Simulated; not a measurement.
**CH₅AlO₂Si: trial inputs and their diagnosis**

Aim: try 3 inputs for CH₅AlO₂Si as typed, read how each ends, and find what has to change.

Computed with an electronic-structure code, Gaussian basis. Level: the settings change from run to run.

### 1 The relaxed structure

The geometry comes from an earlier relaxation with PBE0-D4 in a triple-zeta def2 set; it is a stationary point, not always the lowest conformer.

SMILES `[OH][Al]1[CH2][SiH]1O`, 10 atoms, charge 0, spin multiplicity 1.

Atoms are counted from 1 here; the program's logs count them from 0.

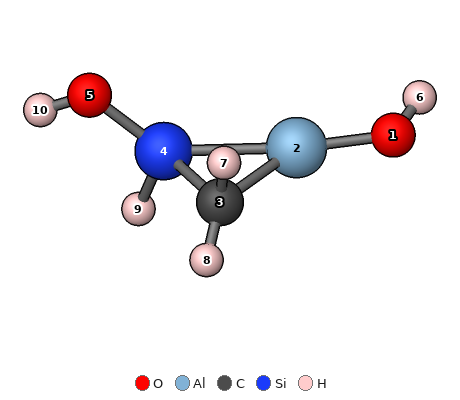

The structure; oxygen red, aluminium light blue, carbon dark grey, silicon blue, hydrogen pink; atoms are numbered from 1 in the order of the file.

Coordinates:

| atom | x (Å) | y (Å) | z (Å) |
| --- | --- | --- | --- |
| O1 | -2.99349 | 0.12405 | 0.50769 |
| Al2 | -1.34015 | -0.06237 | 0.21171 |
| C3 | 0.07465 | 0.91163 | -0.71219 |
| Si4 | 0.90143 | -0.63037 | 0.01778 |
| O5 | 2.25982 | -0.50000 | 0.94856 |
| H6 | -3.48954 | -0.39359 | 1.13997 |
| H7 | 0.14337 | 1.72406 | 0.03819 |
| H8 | 0.31390 | 1.32418 | -1.69215 |
| H9 | 1.16489 | -1.60998 | -1.08096 |
| H10 | 3.04823 | -0.93862 | 0.62440 |

### 2 Try 1

Contents of in.yaml:

```yaml
crystal:
  periodic: [false, false, false]
  atoms:
    - {symbol: O, position_ang: [-3.009375, 0.147534, 0.533686]}
    - {symbol: Al, position_ang: [-1.486546, -0.144610, 0.288788]}
    - {symbol: C, position_ang: [0.003113, 0.773198, -0.623111]}
    - {symbol: Si, position_ang: [0.818525, -0.682225, -0.143521]}
    - {symbol: O, position_ang: [2.228652, -0.403489, 0.945331]}
    - {symbol: H, position_ang: [-3.612260, -0.410708, 1.096093]}
    - {symbol: H, position_ang: [0.252407, 1.827778, 0.072262]}
    - {symbol: H, position_ang: [0.519527, 1.259274, -1.774476]}
    - {symbol: H, position_ang: [1.280989, -1.493033, -1.030637]}
    - {symbol: H, position_ang: [3.178781, -0.995298, 0.458651]}
basis:
  gaussian: {orbitals: aug-pcseg-2}
hamiltonian: {xc: {name: PBE0-DH}}
relax: {f_tol: 0.001, max_steps: 1}
output: {forces: true}
```

Started as:

```console
$ dft run in.yaml --threads 4 --pin off --events-out ev --progress --plain --max-ram 10444MiB
```

The program printed:

```text
Functional definition: PBE0-DH
  name "PBE0-DH"
  cite "Brémond & Adamo, J. Chem. Phys. 135, 024106 (2011) doi:10.1063/1.3604569"
  cite "Perdew, Burke & Ernzerhof, Phys. Rev. Lett. 77, 3865 (1996) doi:10.1103/PhysRevLett.77.3865"
  parameter a = 1/2
  parameter c = 1/8
  exchange = (1 - a)*pbe_x + a*exact_x
  correlation = (1 - c)*pbe_c + c*(mp2_os + mp2_ss)
2473 factors; integrals over basis functions are off by at most 2.4e-4 eV
mean field evaluation 1: about -19657.8611 eV, gradient 8.0e1 eV
mean field evaluation 2: about -19658.0207 eV, gradient 8.0e1 eV
mean field evaluation 4: about -19670.3877 eV, gradient 1.2e1 eV
mean field evaluation 8: about -19670.7044 eV, gradient 6.5e-1 eV
mean field evaluation 16: about -19670.7060 eV, gradient 1.8e-4 eV
mean field -19670.70595571 eV, -722.8851105891 hartree, gradient 5.4e-6 eV, S^2 0.000000; 0 other end points of the search recorded, 0 dependent functions left out
13 core orbitals not correlated: weight in the atoms' cores, before any rotation towards them, 1.000 or more for the frozen orbitals, at most 0.000 for the correlated occupied ones
reference -19670.70599541 eV, -722.8851120481 hartree; 14, 14 occupied and 326, 326 virtual orbitals, 2473 factors
second order -29.10610860 eV of doubles, -0.00000000 eV of singles
the calculation of the forces begins
relax step   1: F+E_penalty+E_count = -19674.34421929 eV  Δ(F+E_penalty+E_count) = +0.000e0 eV  max|allowed force component| = 7.177e0 eV/Å  Δτ_max = 0.0000 Å  (49 SCF iters, accepted)
Error: geometry relaxation did not converge after 1 steps: max|allowed force component| = 7.18e0 eV/Å (threshold 1.0e-3). Raise `relax.max_steps` over both its present limit and 1, loosen `relax.f_tol`, or start from a geometry closer to equilibrium. Where this run's directory can be resumed (`checkpoint.write`), a resume goes on for up to `relax.max_steps` more
```

Run time: 25 s. Hardware: 4 threads of Intel Xeon 6975P-C, shared host; peak memory 2 GiB.

What is wrong: It stopped unconverged. The relaxation is allowed too few steps for its threshold. The start was also shaken off the relaxed geometry, so there is far to go. Its coordinates are also moved off the relaxed structure (shortest distance 1.00 Å, against 0.96 Å), and have to be restored too. Cure: raise relax.max_steps.

### 3 Try 2

Contents of in.yaml:

```yaml
crystal:
  periodic: [false, false, false]
  atoms:
    - {symbol: O, position_ang: [-2.930791, 0.150382, 0.456242]}
    - {symbol: Al, position_ang: [-1.311390, -0.048505, 0.181702]}
    - {symbol: C, position_ang: [0.084003, 0.837068, -0.706043]}
    - {symbol: Si, position_ang: [0.902953, -0.659158, 0.065235]}
    - {symbol: O, position_ang: [2.269681, -0.494760, 0.977903]}
    - {symbol: H, position_ang: [-3.516676, -0.368267, 1.128022]}
    - {symbol: H, position_ang: [0.119047, 1.699237, 0.066449]}
    - {symbol: H, position_ang: [0.350466, 1.380180, -1.748816]}
    - {symbol: H, position_ang: [1.142472, -1.611906, -1.086505]}
    - {symbol: H, position_ang: [3.052280, -0.927304, 0.621431]}
basis:
  gaussian: {orbitals: pcseg-2}
total_charge: 3
magnetization: {spin_polarized: true, initial_magnetization: 1}
hamiltonian: {xc: {name: r2SCAN}}
accuracy: high
```

Same command.

The program printed, shortened:

```text
Functional definition: r2SCAN
  name "r2SCAN"
  cite "Furness, Kaplan, Ning, Perdew & Sun, J. Phys. Chem. Lett. 11, 8208 (2020) doi:10.1021/acs.jpclett.0c02405"
  cite "Furness, Kaplan, Ning, Perdew & Sun, J. Phys. Chem. Lett. 11, 9248 (2020) doi:10.1021/acs.jpclett.0c03077"
  parent r2scan
[...]
4156 factors; integrals over basis functions are off by at most 3.1e-8 eV
[...]
mean field -19643.09535596 eV, -721.8704397633 hartree, gradient 2.0e-8 eV, S^2 1.116038; 20 other end points of the search recorded, 0 dependent functions left out
reference -19643.09535929 eV, -721.8704398858 hartree; 26, 25 occupied and 202, 203 virtual orbitals, 4156 factors
Total energy: -19643.09535929 eV, -721.8704398858 hartree
```

Run time: 80 s. Hardware: 4 threads of Intel Xeon 6975P-C, shared host; peak memory 1.8 GiB.

What is wrong: It ended without an error, which proves nothing about the input. The charge is far from anything that the molecule holds. The typed spin has to follow the charge. Its coordinates are also moved off the relaxed structure (shortest distance 0.96 Å, against 0.96 Å), and have to be restored too. It asks for charge +3; the species has 0. Its energy belongs to another ion. Fix: type the charge that the molecule really has.

### 4 Try 3

Contents of in.yaml:

```yaml
crystal:
  periodic: [false, false, false]
  atoms:
    - {symbol: O, position_ang: [-2.095446, 0.086832, 0.355383]}
    - {symbol: Al, position_ang: [-0.804090, -0.037419, 0.148201]}
    - {symbol: C, position_ang: [0.052258, 0.638141, -0.427315]}
    - {symbol: Si, position_ang: [0.540856, -0.378221, 0.010667]}
    - {symbol: O, position_ang: [1.355889, -0.349998, 0.663993]}
    - {symbol: H, position_ang: [-2.442677, -0.236152, 0.683980]}
    - {symbol: H, position_ang: [0.086022, 1.206844, 0.022912]}
    - {symbol: H, position_ang: [0.219729, 0.926928, -1.184503]}
    - {symbol: H, position_ang: [0.815421, -1.126986, -0.648579]}
    - {symbol: H, position_ang: [2.133761, -0.657036, 0.374642]}
basis:
  gaussian: {orbitals: aug-cc-pVDZ, fitting: {mean_field: cc-pVTZ-jkfit}}
hamiltonian: {xc: {name: LC-wPBE}}
output: {forces: true}
```

The command is unchanged.

The program printed, shortened:

```text
Functional definition: LC-wPBE
  name "LC-wPBE"
  cite "Vydrov & Scuseria, J. Chem. Phys. 125, 234109 (2006) doi:10.1063/1.2409292"
  cite "Heyd & Scuseria, J. Chem. Phys. 120, 7274 (2004) doi:10.1063/1.1668634"
  cite "Ernzerhof & Perdew, J. Chem. Phys. 109, 3313 (1998) doi:10.1063/1.476928"
  cite "Perdew, Burke & Ernzerhof, Phys. Rev. Lett. 77, 3865 (1996) doi:10.1103/PhysRevLett.77.3865"
  parent pbe
[...]
629 factors; integrals over basis functions are off by at most 2.5e-1 eV
629 factors; integrals over basis functions are off by at most 3.4e-2 eV
[...]
mean field -19591.17069618 eV, -719.9622437122 hartree, gradient 1.7e-5 eV, S^2 0.000000; 0 other end points of the search recorded, 0 dependent functions left out
[...]
reference -19591.17069627 eV, -719.9622437155 hartree; 27, 27 occupied and 141, 141 virtual orbitals, 629 factors
Total energy: -19591.17069627 eV, -719.9622437155 hartree
Atom 0 at    -2.095446     0.086832     0.355383 Å, force    27.015170    56.472741   -49.453138 eV/Å
Atom 1 at    -0.804090    -0.037419     0.148201 Å, force   -56.339951   -17.869683    23.501559 eV/Å
Atom 2 at     0.052258     0.638141    -0.427315 Å, force     4.782441    40.392336   -53.663566 eV/Å
Atom 3 at     0.540856    -0.378221     0.010667 Å, force   -32.887311   -48.354606   -45.857506 eV/Å
Atom 4 at     1.355889    -0.349998     0.663993 Å, force   100.770643     3.612462    81.241890 eV/Å
Atom 5 at    -2.442677    -0.236152     0.683980 Å, force   -59.833327   -53.449197    54.980625 eV/Å
Atom 6 at     0.086022     1.206844     0.022912 Å, force     0.803559    31.001762    23.275792 eV/Å
Atom 7 at     0.219729     0.926928    -1.184503 Å, force     4.738533     7.314081   -16.813538 eV/Å
Atom 8 at     0.815421    -1.126986    -0.648579 Å, force     5.139537   -17.925337   -17.850727 eV/Å
Atom 9 at     2.133761    -0.657036     0.374642 Å, force     5.810705    -1.194560     0.638608 eV/Å
Dipole moment:     0.496059     0.278778    -0.150616 e Å
```

Run time: 1.5 s. Hardware: 4 threads of Intel Xeon 6975P-C, shared host; peak memory 0.45 GiB.

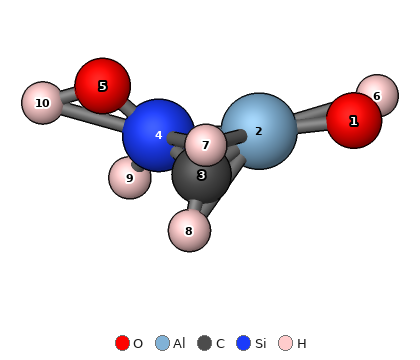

The geometry of this input.

Diagnosis: It ended without an error, which proves nothing about the input. The geometry is squeezed well below its size. The shortest distance is 0.58 Å (O1–H6), against 0.96 Å in the relaxed molecule. Its energy is no property of the relaxed molecule. To mend it, use the relaxed coordinates.

### 5 Summary

| try | level | ended | cause | time |
| --- | --- | --- | --- | --- |
| 1 | PBE0-DH/aug-pcseg-2 | not converged | the relaxation is allowed too few steps for its threshold | 25 s |
| 2 | r2SCAN/pcseg-2 | converged | the charge is far from anything that the molecule holds | 80 s |
| 3 | LC-wPBE/aug-cc-pVDZ | converged | the geometry is squeezed well below its size | 1.5 s |

**Reading.** 1 not converged, 2 converged. The dangerous case is the input that converges on a wrong geometry, charge, spin, basis or grid: often only a look at the input shows it.
